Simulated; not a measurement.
# BC: what a guessed cell relaxes into

Aim: relax a trial structure of BC and see where it ends.

Computed with an electronic-structure code (DFT PBE+D3(BJ), scalar-relativistic, plane waves, PAW, unless a step's input says otherwise).

## 1. The starting structure

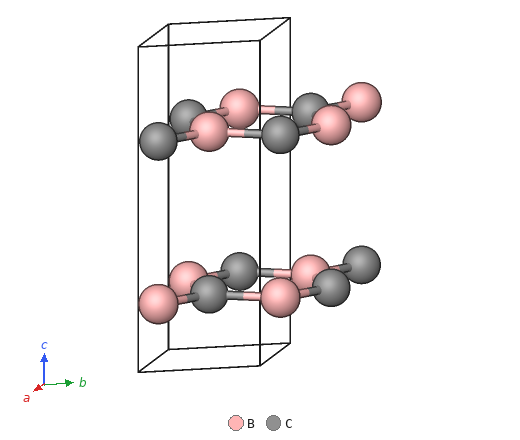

The starting structure, seen slightly off an axis (boron pink, carbon grey). 2×2×1 cells are drawn.

Structure file:

```
B C
1.0
     2.73783    0.00000    0.00000
    -1.36891    2.37103    0.00000
     0.00000    0.00000    7.14000
B C
2 2
Cartesian
  0.0000 1.5807 5.3550
  1.3689 0.7903 1.7850
  1.3689 0.7903 5.3550
  0.0000 1.5807 1.7850
```

A structure generator made this guess: sheets of the BC type stacked in turn (P6_3/mmc, No. 194). Lengths come from tabulated atomic sizes and are only a guess.

## 2. The guess as it stands, on a coarse mesh

Input file input.yaml:

```yaml
crystal:
  lattice:
    - [2.73782817, 0.0, 0.0]
    - [-1.36891409, 2.37102875, 0.0]
    - [0.0, 0.0, 7.14]
  atoms:
    - { symbol: B, position: [0.33333333, 0.66666667, 0.75] }
    - { symbol: B, position: [0.66666667, 0.33333333, 0.25] }
    - { symbol: C, position: [0.66666667, 0.33333333, 0.75] }
    - { symbol: C, position: [0.33333333, 0.66666667, 0.25] }
basis:
  ecutwfc: 420
kpoints:
  mp_grid: { grid: [6, 6, 4] }
hamiltonian:
  xc: pbe
  dispersion: d3bj
scf:
  occupations: { method: gaussian, width: 0.1 }
  lower_state_search: "off"
output:
  forces: true
  stress: true
  eigenvalues: true
```

Started as:

```
dft run input.yaml --threads 1 --pin off --max-ram 2048MiB --backend cpu --events-out ev --progress --plain --runs-dir out
```

Output (excerpt; [...] marks lines left out):

```text
[...]
SCF converged after 7 iterations
Free energy (F): -811.764934 eV
[...]
E sigma→0 (E₀):  -811.751526 eV
Entropy (-TS):   -0.026817 eV (-6.704 meV/atom)
Fermi energy:    2.642972 eV
[...]
--- Forces (eV/Å), atoms counted from 1 ---
  atom   1  B      0.00000000    -0.00000000     0.00000000
  atom   2  B      0.00000000     0.00000000    -0.00000000
  atom   3  C     -0.00000000    -0.00000000    -0.00000000
  atom   4  C     -0.00000000     0.00000000     0.00000000
[...]
--- Stress (GPa, compression-positive) ---
      -13.794065       0.000000      -0.000000
        0.000000     -13.794065       0.000000
       -0.000000       0.000000      -2.501073
  P = ⅓ Tr σ = -10.0297 GPa (-100.297 kbar)
--- Band table (eV; the first three rows and the last of 21) ---
  k-point 0: bands = ["-10.5384", "-10.1905", "-1.6352", "0.4660", "3.4339", "3.4339", "3.4833", "3.4833", "8.6354", "13.1633", "13.1633"]
[...]
```

Wall time 1.2 s (1 thread of Intel Xeon Platinum 8259CL at 2.50GHz (Skylake/Cascade Lake), shared host); peak memory 0.32 GiB.

The probe gives pressure -10.0 GPa, largest force 0.00 eV/Å, gap on this mesh none (metal). A guess like this is first relaxed loosely on the coarse mesh.

## 3. Spin check on a coarse mesh

input.yaml, as its differences from that of step 2:

```diff
@@ -8,4 +8,4 @@
     - { symbol: B, position: [0.66666667, 0.33333333, 0.25] }
-    - { symbol: C, position: [0.66666667, 0.33333333, 0.75] }
-    - { symbol: C, position: [0.33333333, 0.66666667, 0.25] }
+    - { symbol: C, position: [0.66666667, 0.33333333, 0.75], spin: 1.0 }
+    - { symbol: C, position: [0.33333333, 0.66666667, 0.25], spin: 1.0 }
 basis:
@@ -24 +24,4 @@
   eigenvalues: true
+  populations: true
+magnetization:
+  spin_polarized: true
```

Started as:

```
dft run input.yaml --threads 1 --pin off --max-ram 2048MiB --backend cpu --events-out ev --progress --plain --runs-dir out
```

Output (excerpt; [...] marks lines left out):

```text
[...]
SCF converged after 16 iterations
Magnetization: 0.3774 μB (7.1887 up, 6.8113 down)
Absolute magnetization: 0.3781 μB (∫|ρ↑−ρ↓|, with the PAW one-centre terms)
Spin contamination: 0.0001 ħ² per cell (⟨S²⟩ above its minimum at these occupations)
[...]
  P = ⅓ Tr σ = -10.1708 GPa (-101.708 kbar)
--- Band table (eV; the first three rows and the last of 42) ---
  k-point 0 ↑: bands = ["-10.6246", "-10.2780", "-1.7254", "0.3606", "3.3414", "3.3414", "3.3906", "3.3906", "8.5815", "13.1043", "13.1043", "13.2411"]
[...]
--- Löwdin populations: 4 sites ---
  site symbol       q [e]    m [muB]
     0      B      2.8232     0.0520
     1      B      2.8232     0.0520
     2      C      4.1240     0.1359
     3      C      4.1240     0.1359
  spilling = 0.007549 (of n_electrons = 14.000000)
```

Run time: 4.1 s. Hardware: 1 thread of Intel Xeon Platinum 8259CL at 2.50GHz (Skylake/Cascade Lake), shared host; peak memory 0.32 GiB.

Per atom:

| atom | moment in the atom's sphere (μB) | Löwdin electrons |
| --- | --- | --- |
| B1 | 0.02 | 2.82 |
| B2 | 0.02 | 2.82 |
| C3 | 0.06 | 4.12 |
| C4 | 0.06 | 4.12 |

The same cell is solved with trial moments on C. The largest site moment that stays is 0.06 μB and the cell's total 0.38 μB. The workflow keeps spin only above 0.25 μB on a site, so the next run goes without spin, although a moment survived, so a magnetic state may lie a little lower.

(Part 1 of 3 ends here.)
